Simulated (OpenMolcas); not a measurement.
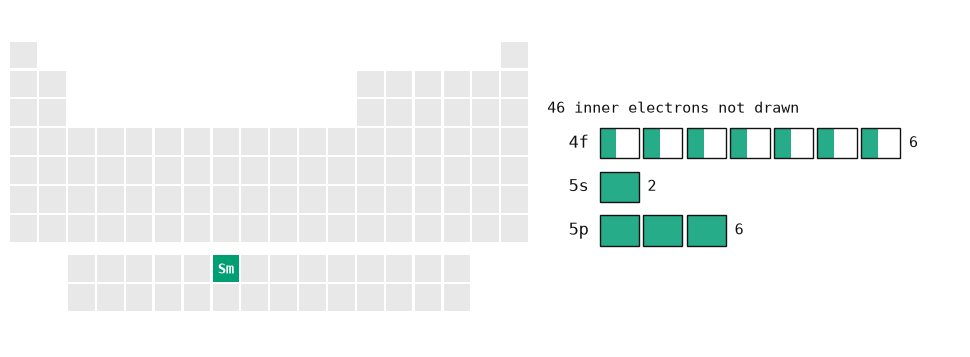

Fig. 1: Left, the place of samarium in the periodic table; right, the outer shells of the leading configuration of the lowest level: a box for each of the 2l + 1 orbitals, shaded by the share of the shell that is filled, with the electron count at the right.

## Sm²⁺: multiconfigurational calculation (part 1 of 2)

Sm²⁺, among 6 point charges of −0.5 e at 2.49 Å, tetragonal octahedron (D4h), axial distortion 0.97, whose field is part of the energies. Computed at this level: state-averaged CASSCF, active space 6 electrons in the shell 4f, basis ANO-RCC-VDZP, DKH2 scalar Hamiltonian, spin-orbit coupling by RASSI with atomic mean-field integrals (OpenMolcas).

## Input file
```
&GATEWAY
Coord
1

Sm 0.0 0.0 0.0
Basis=ANO-RCC-VDZP
Group=XYZ
NoMove
AngMom=0.0 0.0 0.0
AMFI
XField
3 Angstrom 0
2.490000 0.000000 0.000000 -0.500000
0.000000 2.490000 0.000000 -0.500000
0.000000 0.000000 2.415300 -0.500000
&SEWARD
&RASSCF
FileOrb=start.orb
Symmetry=1
Spin=7
nActEl=6 0 0
Inactive=15 12
Ras2=0 7
CIRoot=7 7 1
SDav=7
CIMx=300
Iter=120 100
PrWF=0.3
OrbListing=Nothing
MaxOrb=0
>>> COPY $Project.JobIph JOB001
&RASSCF
FileOrb=start.orb
Symmetry=1
Spin=5
nActEl=6 0 0
Inactive=15 12
Ras2=0 7
CIRoot=140 140 1
SDav=140
CIMx=300
Iter=120 100
PrWF=0.3
OrbListing=Nothing
MaxOrb=0
CIOnly
>>> COPY $Project.JobIph JOB002
&RASSCF
FileOrb=start.orb
Symmetry=1
Spin=3
nActEl=6 0 0
Inactive=15 12
Ras2=0 7
CIRoot=162 162 1
SDav=588
CIMx=300
Iter=120 100
PrWF=0.3
OrbListing=Nothing
MaxOrb=0
CIOnly
>>> COPY $Project.JobIph JOB003
&RASSCF
FileOrb=start.orb
Symmetry=1
Spin=1
nActEl=6 0 0
Inactive=15 12
Ras2=0 7
CIRoot=162 162 1
SDav=490
CIMx=300
Iter=120 100
PrWF=0.3
OrbListing=Nothing
MaxOrb=0
CIOnly
>>> COPY $Project.JobIph JOB004
&RASSI
NrOfJobIphs=3 7 86 76
1 2 3 4 5 6 7
1 2 3 4 5 6 7 8 9 10 11 12 13 14 15 16 17 18 19 20 21 22 23 24 25 26 27
28 29 30 31 32 33 34 35 36 37 38 39 40 41 42 43 44 45 46 47 48 49 50 51
52 53 54 55 56 57 58 59 60 61 62 63 64 65 66 67 68 69 70 71 72 73 74 75
76 77 78 79 80 81 82 83 84 85 86
1 2 3 4 5 6 7 8 9 10 11 12 13 14 15 16 17 18 19 20 21 22 23 24 25 26 27
28 29 30 31 32 33 34 35 36 37 38 39 40 41 42 43 44 45 46 47 48 49 50 51
52 53 54 55 56 57 58 59 60 61 62 63 64 65 66 67 68 69 70 71 72 73 74 75
76
IphNames
JOB001
JOB002
JOB003
EJob
SpinOrbit
DIPRint=1.0
SOCoupling=1000.0
Subsets=2
Property=9
'ANGMOM' 1 'ANGMOM' 2 'ANGMOM' 3 'MLTPL  1' 1 'MLTPL  1' 2 'MLTPL  1' 3
'AMFI' 1 'AMFI' 2 'AMFI' 3
SOProperty=3
'ANGMOM' 1 'ANGMOM' 2 'ANGMOM' 3
```

The file start.orb holds starting orbitals from an earlier step. A driver script formed the levels outside the program, from RASSI's spin-orbit matrix and the active-space energies, averaged over the components of each term or state.

Hardware: 1 thread of Arm Neoverse V2, 128 GiB of memory available, shared host.

Command:
```bash
OMP_NUM_THREADS=1 MOLCAS_MEM=2252 MOLCAS_PROJECT=a pymolcas a.inp > a.log  # once for each step of the input, in one work folder
```

## Output (extracts)
```
--- SEWARD ---
Basis set label: SM.ANO-RCC...7S6P4D2F1G.

      Electronic valence basis set:
      ------------------
      Associated Effective Charge  62.000000 au
      Associated Actual Charge     62.000000 au
      Nuclear Model: Point charge

      Shell  nPrim  nBasis  Cartesian Spherical Contaminant
         s      25       7        X
         p      22       6        X
         d      15       4                 X
         f      11       2                 X
         g       4       1                 X
                  Relativistic Douglas-Kroll-Hess integrals:
                    - DKH order of Hamiltonian: 2
                    - DKH order of Properties : 0
                  Atomic mean-field integrals
--- RASSCF ---
Wave function specifications:
      -----------------------------

      Number of closed shell electrons          54
      Number of electrons in active shells       6
      Max number of holes in RAS1 space          0
      Max nr of electrons in RAS3 space          0
      Number of inactive orbitals               27
      Number of active orbitals                  7
      Number of secondary orbitals              34
      Spin quantum number                      3.0
      State symmetry                             1
Orbital specifications:
      -----------------------

      Symmetry species                           1   2
                                                ag  au
      Frozen orbitals                            0   0
      Inactive orbitals                         15  12
      Active orbitals                            0   7
      RAS1 orbitals                              0   0
      RAS2 orbitals                              0   7
      RAS3 orbitals                              0   0
      Secondary orbitals                        21  13
      Deleted orbitals                           0   0
      Number of basis functions                 36  32
      Number of CSFs                             7
      Number of root(s) required                 7
      Iter CI   SX   CI       RASSCF       Energy    max ROT     max BLB   max BLB  Level Ln srch  Step   QN
          iter iter root      energy       change     param      element    value   shift minimum  type update
 Nr of preliminary CI iterations:   1
      Total energies have been shifted. Add               -10000.00 au
        1   1    8    0  -419.16090475    0.00E+00  -2.61E-02   11  24 2  5.61E-02*  0.51   0.00    SX    NO
        2   1    7    0  -419.16515281   -4.25E-03* -1.66E-02    7  23 2  3.90E-02*  0.41   0.00    SX    NO
        3   1    7    0  -419.16662177   -1.47E-03*  1.24E-02   11  24 1  2.67E-02*  0.48   0.00    SX    NO
        4   1    7    0  -419.16743326   -8.11E-04* -8.50E-03   10  23 1 -1.92E-02*  0.43   0.00    SX    NO
        5   1    7    0  -419.16779459   -3.61E-04*  3.50E-03   11  24 1  1.36E-02*  0.47   0.58    LS   YES
        6   1    6    0  -419.16818804   -3.93E-04*  2.19E-04   12  22 2  6.53E-04*  0.45   1.02    QN   YES
        7   1    5    0  -419.16818917   -1.14E-06*  9.98E-05   12  22 2  3.17E-04*  0.45   1.46    LS   YES
        8   1    6    0  -419.16818930   -1.24E-07*  5.14E-05   12  22 2  1.64E-04*  0.45   1.00    QN   YES
        9   1    4    0  -419.16818934   -4.87E-08* -7.83E-06   12  22 2  2.18E-05   0.45   1.13    QN   YES
       10   1    3    0  -419.16818934   -7.93E-10   8.21E-07   15  16 1 -3.54E-06   0.45   1.04    QN   YES
      Convergence after 10 iterations
       11   1    3    0  -419.16818934    1.82E-12   8.21E-07   15  16 1 -8.86E-07   0.45   1.04    QN   YES
      Natural orbitals and occupation numbers for root  1
      sym 2:   1.000000   1.000000   1.000000   0.000000   1.000000   1.000000   1.000000
      Natural orbitals and occupation numbers for root  2
      sym 2:   1.000000   1.000000   1.000000  -0.000000   1.000000   1.000000   1.000000
      Natural orbitals and occupation numbers for root  3
      sym 2:   1.000000   1.000000  -0.000000   1.000000   1.000000   1.000000   1.000000
::    RASSCF root number  1 Total energy: -10419.16880552
::    RASSCF root number  2 Total energy: -10419.16854778
::    RASSCF root number  3 Total energy: -10419.16854778
::    RASSCF root number  4 Total energy: -10419.16798944
::    RASSCF root number  5 Total energy: -10419.16797712
::    RASSCF root number  6 Total energy: -10419.16797712
::    RASSCF root number  7 Total energy: -10419.16748065
--- RASSCF ---
Wave function specifications:
      -----------------------------

      Number of closed shell electrons          54
      Number of electrons in active shells       6
      Max number of holes in RAS1 space          0
      Max nr of electrons in RAS3 space          0
      Number of inactive orbitals               27
      Number of active orbitals                  7
      Number of secondary orbitals              34
      Spin quantum number                      2.0
      State symmetry                             1
Orbital specifications:
      -----------------------

      Symmetry species                           1   2
                                                ag  au
      Frozen orbitals                            0   0
      Inactive orbitals                         15  12
      Active orbitals                            0   7
      RAS1 orbitals                              0   0
      RAS2 orbitals                              0   7
      RAS3 orbitals                              0   0
      Secondary orbitals                        21  13
      Deleted orbitals                           0   0
      Number of basis functions                 36  32
      Number of CSFs                           140
      Number of root(s) required               140
      Iter CI   SX   CI       RASSCF       Energy    max ROT     max BLB   max BLB  Level Ln srch  Step   QN
          iter iter root      energy       change     param      element    value   shift minimum  type update
 Nr of preliminary CI iterations:   1
        1   1    0    0-10418.96796154    0.00E+00   0.00E+00   14  27 2 -1.80E-02*  0.00   0.00    SX    NO
      Natural orbitals and occupation numbers for root  1
      sym 2:   0.825318   0.887660   0.908374   0.773283   0.910229   0.771941   0.923195
      Natural orbitals and occupation numbers for root  2
      sym 2:   0.773283   0.908374   0.825318   0.771941   0.887660   0.910229   0.923195
      Natural orbitals and occupation numbers for root  3
      sym 2:   0.909951   0.886628   0.921803   0.909951   0.772514   0.826640   0.772514
::    RASSCF root number  1 Total energy: -10419.06962180
::    RASSCF root number  2 Total energy: -10419.06962180
::    RASSCF root number  3 Total energy: -10419.06955774
::    RASSCF root number  4 Total energy: -10419.06942249
::    RASSCF root number  5 Total energy: -10419.06935688
::    RASSCF root number  6 Total energy: -10419.05554351
::    RASSCF root number  7 Total energy: -10419.05554307
::    RASSCF root number  8 Total energy: -10419.05554307
::    RASSCF root number  9 Total energy: -10419.05549708
::    RASSCF root number 10 Total energy: -10419.05546599
::    RASSCF root number 11 Total energy: -10419.05531074
::    RASSCF root number 12 Total energy: -10419.05530028
::    RASSCF root number 13 Total energy: -10419.05530028
::    RASSCF root number 14 Total energy: -10419.05504684
::    RASSCF root number 15 Total energy: -10419.05504684
::    RASSCF root number 16 Total energy: -10419.05502000
::    RASSCF root number 17 Total energy: -10419.05451373
::    RASSCF root number 18 Total energy: -10419.05449958
::    RASSCF root number 19 Total energy: -10419.05449851
::    RASSCF root number 20 Total energy: -10419.05446246
::    RASSCF root number 21 Total energy: -10419.05446246
::    RASSCF root number 22 Total energy: -10419.05442116
::    RASSCF root number 23 Total energy: -10419.05020369
::    RASSCF root number 24 Total energy: -10419.05012037
::    RASSCF root number 25 Total energy: -10419.05012037
::    RASSCF root number 26 Total energy: -10419.05001159
::    RASSCF root number 27 Total energy: -10419.04996823
::    RASSCF root number 28 Total energy: -10419.04993532
::    RASSCF root number 29 Total energy: -10419.04966794
::    RASSCF root number 30 Total energy: -10419.04960216
--- RASSCF ---
Wave function specifications:
      -----------------------------

      Number of closed shell electrons          54
      Number of electrons in active shells       6
      Max number of holes in RAS1 space          0
      Max nr of electrons in RAS3 space          0
      Number of inactive orbitals               27
      Number of active orbitals                  7
      Number of secondary orbitals              34
      Spin quantum number                      1.0
      State symmetry                             1
Orbital specifications:
      -----------------------

      Symmetry species                           1   2
                                                ag  au
      Frozen orbitals                            0   0
      Inactive orbitals                         15  12
      Active orbitals                            0   7
      RAS1 orbitals                              0   0
      RAS2 orbitals                              0   7
      RAS3 orbitals                              0   0
      Secondary orbitals                        21  13
      Deleted orbitals                           0   0
      Number of basis functions                 36  32
      Number of CSFs                           588
      Number of root(s) required               162
      Iter CI   SX   CI       RASSCF       Energy    max ROT     max BLB   max BLB  Level Ln srch  Step   QN
          iter iter root      energy       change     param      element    value   shift minimum  type update
 Nr of preliminary CI iterations:   1
        1   1    0    0-10418.96165842    0.00E+00   0.00E+00   14  27 2 -1.94E-02*  0.00   0.00    SX    NO
      Natural orbitals and occupation numbers for root  1
      sym 2:   0.866121   0.856490   0.868308   0.845136   0.865775   0.850020   0.848151
      Natural orbitals and occupation numbers for root  2
      sym 2:   0.865775   0.856490   0.868308   0.848151   0.866121   0.845136   0.850020
      Natural orbitals and occupation numbers for root  3
      sym 2:   0.867861   0.856385   0.865742   0.849800   0.849800   0.842550   0.867861
::    RASSCF root number  1 Total energy: -10418.98605646
::    RASSCF root number  2 Total energy: -10418.98605646
::    RASSCF root number  3 Total energy: -10418.98605064
::    RASSCF root number  4 Total energy: -10418.98112056
::    RASSCF root number  5 Total energy: -10418.98112056
::    RASSCF root number  6 Total energy: -10418.98100749
::    RASSCF root number  7 Total energy: -10418.98100683
::    RASSCF root number  8 Total energy: -10418.98092308
::    RASSCF root number  9 Total energy: -10418.98092308
::    RASSCF root number 10 Total energy: -10418.98090371
::    RASSCF root number 11 Total energy: -10418.98087900
::    RASSCF root number 12 Total energy: -10418.98087900
::    RASSCF root number 13 Total energy: -10418.98087858
::    RASSCF root number 14 Total energy: -10418.98084955
::    RASSCF root number 15 Total energy: -10418.98082856
::    RASSCF root number 16 Total energy: -10418.98081785
::    RASSCF root number 17 Total energy: -10418.98081517
::    RASSCF root number 18 Total energy: -10418.98081517
::    RASSCF root number 19 Total energy: -10418.98066869
::    RASSCF root number 20 Total energy: -10418.98066771
::    RASSCF root number 21 Total energy: -10418.98066712
::    RASSCF root number 22 Total energy: -10418.98066712
::    RASSCF root number 23 Total energy: -10418.98065549
::    RASSCF root number 24 Total energy: -10418.98065549
::    RASSCF root number 25 Total energy: -10418.98065429
::    RASSCF root number 26 Total energy: -10418.98065428
::    RASSCF root number 27 Total energy: -10418.97724249
::    RASSCF root number 28 Total energy: -10418.97721790
::    RASSCF root number 29 Total energy: -10418.97721238
::    RASSCF root number 30 Total energy: -10418.97721238
--- RASSCF ---
Wave function specifications:
      -----------------------------

      Number of closed shell electrons          54
      Number of electrons in active shells       6
      Max number of holes in RAS1 space          0
      Max nr of electrons in RAS3 space          0
      Number of inactive orbitals               27
      Number of active orbitals                  7
      Number of secondary orbitals              34
      Spin quantum number                      0.0
      State symmetry                             1
Orbital specifications:
      -----------------------

      Symmetry species                           1   2
                                                ag  au
      Frozen orbitals                            0   0
      Inactive orbitals                         15  12
      Active orbitals                            0   7
      RAS1 orbitals                              0   0
      RAS2 orbitals                              0   7
      RAS3 orbitals                              0   0
      Secondary orbitals                        21  13
      Deleted orbitals                           0   0
      Number of basis functions                 36  32
      Number of CSFs                           490
      Number of root(s) required               162
      Iter CI   SX   CI       RASSCF       Energy    max ROT     max BLB   max BLB  Level Ln srch  Step   QN
          iter iter root      energy       change     param      element    value   shift minimum  type update
 Nr of preliminary CI iterations:   1
        1   1    0    0-10418.91450250    0.00E+00   0.00E+00   14  27 2 -2.37E-02*  0.00   0.00    SX    NO
      Natural orbitals and occupation numbers for root  1
      sym 2:   0.864698   0.854710   0.865996   0.846800   0.865996   0.850900   0.850900
      Natural orbitals and occupation numbers for root  2
      sym 2:   1.016813   0.988839   1.011009   0.000348   0.983089   0.983089   1.016813
      Natural orbitals and occupation numbers for root  3
      sym 2:   1.016813   0.988837   1.011011   0.000347   0.983089   0.983089   1.016813
::    RASSCF root number  1 Total energy: -10418.94831537
::    RASSCF root number  2 Total energy: -10418.94479171
::    RASSCF root number  3 Total energy: -10418.94479171
::    RASSCF root number  4 Total energy: -10418.94447112
::    RASSCF root number  5 Total energy: -10418.94447108
::    RASSCF root number  6 Total energy: -10418.94447108
::    RASSCF root number  7 Total energy: -10418.94447101
::    RASSCF root number  8 Total energy: -10418.94432479
::    RASSCF root number  9 Total energy: -10418.94432479
::    RASSCF root number 10 Total energy: -10418.94414127
::    RASSCF root number 11 Total energy: -10418.94413582
::    RASSCF root number 12 Total energy: -10418.94413582
::    RASSCF root number 13 Total energy: -10418.94413109
::    RASSCF root number 14 Total energy: -10418.94406930
::    RASSCF root number 15 Total energy: -10418.94406811
::    RASSCF root number 16 Total energy: -10418.94397518
::    RASSCF root number 17 Total energy: -10418.94396609
::    RASSCF root number 18 Total energy: -10418.94396609
::    RASSCF root number 19 Total energy: -10418.94395341
::    RASSCF root number 20 Total energy: -10418.94394845
::    RASSCF root number 21 Total energy: -10418.94394845
::    RASSCF root number 22 Total energy: -10418.94391759
::    RASSCF root number 23 Total energy: -10418.94387172
::    RASSCF root number 24 Total energy: -10418.94386966
::    RASSCF root number 25 Total energy: -10418.94386966
::    RASSCF root number 26 Total energy: -10418.94386776
::    RASSCF root number 27 Total energy: -10418.93907198
::    RASSCF root number 28 Total energy: -10418.93907122
::    RASSCF root number 29 Total energy: -10418.93906631
::    RASSCF root number 30 Total energy: -10418.93906631
```

(Continued in part 2.) Outcome of the run: converged.

Run time: the OpenMolcas run behind this took 83 s (wall time) on one thread of Arm Neoverse V2. The machine was shared, so the time is rough.
